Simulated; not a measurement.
Sn3Bi: single-point calculation

Sn3Bi (I4/mmm, 4 atoms in the cell), computed with DFT, r2SCAN, plane waves, PAW, no spin polarisation.

The structure derives from a Materials Project entry. Figures and captions count atoms from 1; the log counts them from 0 in places.

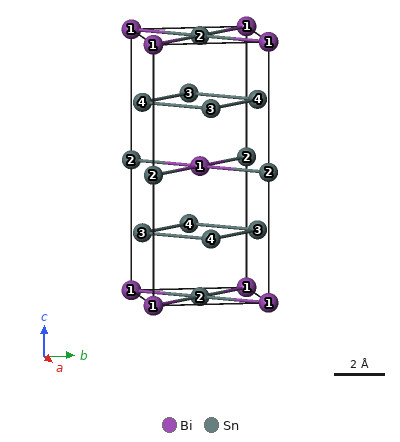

The input geometry (ball-and-stick view of the cell 2 times as large as that of the calculation, set on its symmetry axes, seen slightly off an axis; atoms are numbered from 1 in the order of the input). An atom can appear more than once, as a periodic image.

Input:
```yaml
crystal:
  lattice:
    - [-2.3512523084, 2.3512523084, 5.2830866929]
    - [2.3512523084, -2.3512523084, 5.2830866929]
    - [2.3512523084, 2.3512523084, -5.2830866929]
  atoms:
    - { symbol: Bi, position: [0.0, 0.0, 0.0] }
    - { symbol: Sn, position: [0.5, 0.5, 0.0] }
    - { symbol: Sn, position: [0.25, 0.75, 0.5] }
    - { symbol: Sn, position: [0.75, 0.25, 0.5] }
basis:
  ecutwfc: 500
  ecutrho_ratio: 4
kpoints:
  mp_grid: { grid: [10, 10, 10] }
hamiltonian:
  xc: r2scan
scf:
  occupations: { method: gaussian, width: 0.05 }
  convergence: { dr2_threshold: 0.0001 }
output:
  forces: true
  stress: true
  write_density: true
  write_potential: true
  elf: true
  volumetric_format: npy
```

Command:
```bash
dft run input.yaml --threads 4 --pin off --max-ram 9216MiB --backend cpu --events-out ev --progress --plain --runs-dir out
```

The program's output:
```
Warning: scf.convergence.dr2_threshold = 1e-4 eV is looser than this run's default, which is 1e-7 eV or tighter. The error in the forces grows as the threshold's square root, so leave the key out unless less accurate forces are enough
Warning: output.stress: scf.convergence.dr2_threshold = 1e-4 eV is looser than the 4e-10 eV advised for a printed stress (1e-10 eV for each atom of the cell: 4). What an SCF threshold leaves in a stress goes as its square root, and in the free energy as the threshold itself, and one threshold admits the most on a small cell: of the crystals measured, under no hybrid functional and no lock of the moments, on runs that ended without the residual-converged pass, on stresses that held no estimate of that error, the worst erred by over 100 MPa in a component at 1e-7 eV an atom and by under 5 at 1e-10. Set scf.convergence.dr2_threshold to 4e-10 eV or tighter. The threshold is an SCF's pass mark: one that does not reach it within its budget of iterations ends unconverged, or closes short of it on a stop that the run arms, and scf.convergence.dr2_threshold's page says what that costs each kind of run
Engine: dft, aarch64-unknown-linux-gnu
Pseudopotentials: kind: paw
Pseudopotential: Bi, paw, valence charge 15, recommended cutoff 500 eV (meta_gga), Bi.paw
Pseudopotential: Sn, paw, valence charge 14, recommended cutoff 500 eV (meta_gga), Sn.paw
Functional definition: r2SCAN
  parameter k0 = 0.174
  parameter k1 = 0.065
  parameter a1 = 4.9479
  exchange = r2scan_x(k0 = k0, k1 = k1, a1 = a1)
  correlation = r2scan_c
Crystal: 4 atoms, lattice volume = 116.828 Å³
Basis set: ecut = 500 eV, 2963 PW (Γ), exchange–correlation on 192×192×192 points (64 copies of the dense FFT grid, shifted against one another)
Bands: 35, of which v1, the nominal top of the filled ones, is band 29 counted from 1 (28 counted from 0)
Symmetry: 16 space group operations
Space group: I4/mmm (ITA 139), of the structure as read, at distance tolerance 4.9e-5 Å
k-points: 102 of 1000
Non-local potential: Bi, projectors of the file, l = 0: 2, l = 1: 2, l = 2: 2, l = 3: 2
Non-local potential: Sn, projectors of the file, l = 0: 2, l = 1: 2, l = 2: 2, l = 3: 2
PAW form: soft (Blöchl's): semilocal exchange-correlation on the pseudo side does not see the compensation charge
PAW frozen core: Bi, regenerated for the run's functional (the file was generated under x = pbe(κ = 0.804, μ = 0.2195149727645171), c = pbe(β = 0.06672455060314922))
PAW frozen core: Sn, regenerated for the run's functional (the file was generated under x = pbe(κ = 0.804, μ = 0.2195149727645171), c = pbe(β = 0.06672455060314922))
PAW one-centre angular grid: Bi, 590 points (default); XC on 160 Gauss nodes
PAW one-centre angular grid: Sn, 590 points (default); XC on 249 of its mesh's 2787 points in the sphere
Initial density: superposition of atomic densities (neutral atoms: chi_scale 0, normalization atom), corrected by the library's trained network
Initial wavefunctions: pseudopotential atomic-orbital guess
Functional: x = r2scan, c = r2scan; τ floored in thin density (d = 2e-4 eV/Å³)
SCF iter   1: F=—  HF=-30525.918448 eV  |F-HF|=—  |Δ(HF+E_count)|=         —  Δρ=4.06e-3  dr2=1.14e-2  dr2_τ=4.89e-4  ethr=1.77e-3  ⟨swp⟩=7.7  Hψ=15616  notcnv=0  defer=3
preconditioner: auto → Kerker (q_TF=auto, 2.421 Å⁻¹)  [metal: Δε(μ)=0.015 eV  Ē_g=20.090 eV  σ=0.050 eV  W_gap=0.17  n_scr=32 (ndim 8)  ℏωp=25.9 eV  f_vac=0.000  D(μ)=3.11/eV (n_scr^D=14)]
SCF iter   2: F=—  HF=-30525.937481 eV  |F-HF|=—  |Δ(HF+E_count)|=   1.90e-2  Δρ=2.13e-3  dr2=4.00e-3  dr2_τ=9.28e-5  ethr=2.01e-5  ⟨swp⟩=3.0  Hψ=7971  notcnv=0  defer=161
SCF iter   3: F=—  HF=-30525.939447 eV  |F-HF|=—  |Δ(HF+E_count)|=   1.97e-3  Δρ=5.70e-4  dr2=5.52e-4  dr2_τ=5.42e-6  ethr=7.03e-6  ⟨swp⟩=2.9  Hψ=6236  notcnv=0  defer=161
SCF iter   4: F=—  HF=-30525.939914 eV  |F-HF|=—  |Δ(HF+E_count)|=   4.67e-4  Δρ=2.29e-4  dr2=7.95e-5  dr2_τ=5.24e-7  ethr=9.69e-7  ⟨swp⟩=2.0  Hψ=4280  notcnv=0  defer=161
iter 5 did not close the SCF: its close was put off for the readings that it lacked (scf_convergence_deferred on its scf_iter line)
SCF iter   5: F=-30525.939990 eV  HF=-30525.939988 eV  |F-HF|=1.77e-6  |Δ(HF+E_count)|=   7.35e-5  Δρ=4.55e-5  dr2=3.65e-6  dr2_τ=4.19e-8  ethr=1.39e-7  ⟨swp⟩=2.0  Hψ=4282  notcnv=0  defer=161
SCF iter   6: F=-30525.939991 eV  HF=-30525.939991 eV  |F-HF|=2.16e-7  |Δ(HF+E_count)|=   2.77e-6  Δρ=1.47e-5  dr2=2.70e-7  dr2_τ=4.04e-9  ethr=6.41e-9  ⟨swp⟩=14.2  Hψ=31332  notcnv=0
SCF 1 converged in 6 iterations: F = -30525.939991 eV  dr2 = 2.70e-7
  greatest PAW one-centre occupation: 0.991 electrons in one spin orbital (limit 2), on the Sn atom at site 3 (counted from 0), in its partial waves of l = 2
```

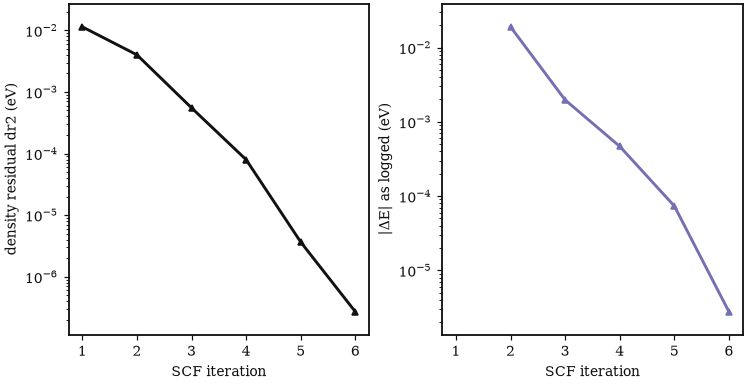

Convergence of the self-consistent field: density residual dr2 and size of the energy change against the SCF iteration. The residual falls at every step.

```
SCF converged after 6 iterations
Free energy (F): -30525.939991 eV
Harris-Foulkes:  -30525.939991 eV  (|F-HF|=2.16e-7)
Internal energy: -30525.936029 eV  (E = F + TS)
E sigma→0 (E₀):  -30525.938010 eV
Entropy (-TS):   -0.003962 eV (-0.991 meV/atom)
Fermi energy:    10.617044 eV
--- Per-component energies (eV) ---
  E_band       = -390.351247
  E_kinetic    = 856.209794
  E_local      = -3980.762831  (includes V_loc(G=0)·N_el)
  E_nonlocal   = 461.301478
  E_hartree    = 2044.413514
  E_xc         = -1265.343310
  E_vxc        = -470.674795  (∫ρ·V_xc dr)
  E_paw        = -23159.680403  (= ΣΔE_a)
  E_vpaw       = -1376.484903  (= ΣTr[D̂ρ^β])
  E_aug_tail   = -0.000285  (compensation charges beyond the density's cutoff)
  E_vtau       = 31.243634  (kinetic-family band-sum trace: ∫τ·v_τ [+ j·A + Jᵃ·Aᵃ] dr)
  E_ewald      = -5485.155493
  E_core_change = 3.081507  (= ΣΔE_core)
  E_smearing   = -0.003962  (= −TS)
  E_closure    = 0.000000  (closes the sum)
  Σ components = -30525.939991   (vs F -30525.939991, Δ=0.00e0)
--- Forces (eV/Å), atoms counted from 1 ---
  atom   1  Bi     0.00000000     0.00000000    -0.00000000
  atom   2  Sn     0.00000000     0.00000000     0.00000000
  atom   3  Sn     0.00000000     0.00000000     0.00000000
  atom   4  Sn     0.00000000     0.00000000     0.00000000
  max |Σ_I F_I| component: 1.84e-18 eV/Å
--- Stress (GPa, compression-positive) ---
       -0.921383       0.000000      -0.000000
        0.000000      -0.921383       0.000000
       -0.000000       0.000000      -1.000006
  P = ⅓ Tr σ = -0.9476 GPa (-9.476 kbar)
--- Band table (eV; the first three rows and the last of 102) ---
  k-point 0: bands = ["-13.1389", "-13.1314", "-13.1231", "-13.1226", "-13.1226", "-11.8667", "-11.8139", "-11.7882", "-11.7769", "-11.7769", "-11.7553", "-11.7553", "-11.7167", "-11.7126", "-11.7053", "-11.6987", "-11.6709", "-11.6709", "-11.6670", "-11.5973", "-2.1032", "2.4431", "5.1311", "6.0209", "6.1832", "8.1185", "8.1185", "8.7601", "8.7601", "10.5913", "10.9654", "13.2625", "13.2625", "17.1721", "17.2240"]
  k-point 1: bands = ["-13.1367", "-13.1304", "-13.1229", "-13.1225", "-13.1216", "-11.8557", "-11.8080", "-11.7834", "-11.7796", "-11.7723", "-11.7557", "-11.7544", "-11.7172", "-11.7156", "-11.7053", "-11.7009", "-11.6757", "-11.6722", "-11.6719", "-11.6098", "-1.9863", "2.3965", "4.8701", "5.6199", "6.1822", "7.6377", "8.1135", "8.8741", "9.6421", "11.4185", "11.6255", "11.8456", "13.4255", "16.3476", "16.9338"]
  k-point 2: bands = ["-13.1341", "-13.1272", "-13.1236", "-13.1224", "-13.1180", "-11.8376", "-11.7874", "-11.7807", "-11.7743", "-11.7613", "-11.7551", "-11.7537", "-11.7315", "-11.7120", "-11.7112", "-11.6974", "-11.6859", "-11.6843", "-11.6799", "-11.6343", "-1.6528", "2.2419", "4.6279", "4.7643", "6.6249", "6.8190", "7.2354", "9.6004", "10.6946", "11.4361", "12.7827", "12.8995", "13.9126", "14.0784", "15.3622"]
  k-point 101: bands = ["-13.1385", "-13.1319", "-13.1249", "-13.1249", "-13.1246", "-11.8657", "-11.8093", "-11.8087", "-11.8087", "-11.8048", "-11.7492", "-11.7219", "-11.7219", "-11.7002", "-11.6902", "-11.6758", "-11.6708", "-11.6679", "-11.6679", "-11.5973", "-1.5087", "0.6881", "4.2567", "6.0042", "6.8625", "6.8625", "11.2769", "11.2769", "11.4197", "11.9425", "12.4929", "12.5167", "14.5569", "14.5569", "15.1625"]
```

File v_z.tsv:
```
# z_ang	v_es[eV]	v_tot[eV]
# format = dft-planar-average/11
# xc	r2scan
# density_cutoff_ev	2000
# datasets	Bi=:simpson_from_first_knot:soft:shift=0	Sn=:simpson_from_first_knot:soft:shift=0
# lattice	-2.351252308	2.351252308	5.283086693
# lattice	2.351252308	-2.351252308	5.283086693
# lattice	2.351252308	2.351252308	-5.283086693
# sites	4
# site	83	0.000000000	0.000000000	0.000000000
# site	50	0.000000000	0.000000000	5.283086693
# site	50	2.351252308	-0.000000000	2.641543346
# site	50	-0.000000000	2.351252308	2.641543346
0.000000	5.248976e0	-6.339662e0
0.130050	5.254266e0	-6.268826e0
0.260101	5.273627e0	-6.126135e0
0.390151	5.316369e0	-6.005973e0
0.520201	5.394457e0	-5.878272e0
0.650252	5.518592e0	-5.649264e0
0.780302	5.694395e0	-5.311264e0
0.910353	5.916549e0	-4.937636e0
1.040403	6.160508e0	-4.573842e0
1.170453	6.392332e0	-4.215890e0
1.300504	6.588284e0	-3.877857e0
1.430554	6.744749e0	-3.604050e0
1.560604	6.876446e0	-3.414451e0
1.690655	7.009557e0	-3.288221e0
1.820705	7.172675e0	-3.192840e0
1.950756	7.384791e0	-3.097886e0
2.080806	7.654310e0	-2.975787e0
2.210856	7.982307e0	-2.824629e0
2.340907	8.362144e0	-2.664081e0
2.470957	8.774449e0	-2.489236e0
2.601007	9.186496e0	-2.273151e0
2.731058	9.560217e0	-2.037922e0
2.861108	9.858753e0	-1.865885e0
2.991159	1.005144e1	-1.799351e0
3.121209	1.011802e1	-1.791018e0
3.251259	1.005144e1	-1.799351e0
3.381310	9.858753e0	-1.865885e0
3.511360	9.560217e0	-2.037922e0
3.641410	9.186496e0	-2.273151e0
3.771461	8.774449e0	-2.489236e0
3.901511	8.362144e0	-2.664081e0
4.031561	7.982307e0	-2.824629e0
4.161612	7.654310e0	-2.975787e0
4.291662	7.384791e0	-3.097886e0
4.421713	7.172675e0	-3.192840e0
4.551763	7.009557e0	-3.288221e0
4.681813	6.876446e0	-3.414451e0
4.811864	6.744749e0	-3.604050e0
4.941914	6.588284e0	-3.877857e0
5.071964	6.392332e0	-4.215890e0
5.202015	6.160508e0	-4.573842e0
5.332065	5.916549e0	-4.937636e0
5.462116	5.694395e0	-5.311264e0
5.592166	5.518592e0	-5.649264e0
5.722216	5.394457e0	-5.878272e0
5.852267	5.316369e0	-6.005973e0
5.982317	5.273627e0	-6.126135e0
6.112367	5.254266e0	-6.268826e0
```

Summary:

```json
{"quantity": "outcome", "value": "converged"}
{"quantity": "space group (tolerance 0.01 Å)", "value": "I4/mmm (139)"}
{"quantity": "electrons treated", "value": "57"}
{"quantity": "free energy", "value": "−30525.9400 eV"}
{"quantity": "Fermi energy", "value": "10.617 eV"}
{"quantity": "pressure", "value": "−0.95 GPa"}
{"quantity": "largest force (length of the vector)", "value": "under 0.001 eV/Å"}
{"quantity": "hardware", "value": "4 threads of Arm Neoverse V1, 24 GiB of memory available, shared host"}
{"quantity": "wall time", "value": "19 s (CPU time 75 s)"}
{"quantity": "peak memory", "value": "1.1 GiB"}
```

Remarks:

Settings chosen away from the usual ones: scf.convergence.dr2_threshold = 0.0001. These settings are looser than, or depart from, a standard set-up, so the numbers are not reference values for this system. Warnings of the run: the SCF threshold is loose for the printed forces; the SCF threshold is looser than advised for the printed stress. Spin–orbit coupling is left out, which matters for Bi.
